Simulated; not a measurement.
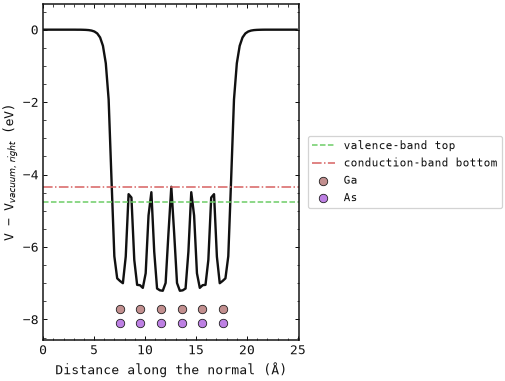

Plane-averaged electrostatic potential energy of an electron across the slab; circles at the bottom mark the heights of the atoms.

The material is a (110) slab cut from GaAs (F-43m), ended by GaAs planes, 12 atoms in the cell.

DFT PBE, scalar-relativistic, plane waves, PAW, no spin polarisation, 9×6×1 k mesh, 420 eV cutoff, Gaussian smearing of 0.05 eV.

What are the ionisation potential and the electron affinity of the slab?

Answer. From the vacuum level at the right face the ionisation potential is 4.76 eV and the electron affinity 4.35 eV; the left face gives the same. The slab's gap, their difference before rounding, is 0.41 eV. The two vacuum levels agree, so the slab has no net dipole along its normal.

How thick are slab and vacuum?

Answer. The outermost atoms are 10.2 Å apart, which leaves 15.0 Å of vacuum in a cell 25.2 Å high.

The atoms aren't at rest in this cell (largest force 1.6 eV/Å), so the relaxed material can differ.

Cost: the PBE single point behind this (12 atoms in its input) took 2.8 min of wall time on one thread of Intel Xeon Platinum 8488C (Sapphire Rapids), with a peak memory of 1.4 GiB. The host was shared with other jobs. The program was a development build.
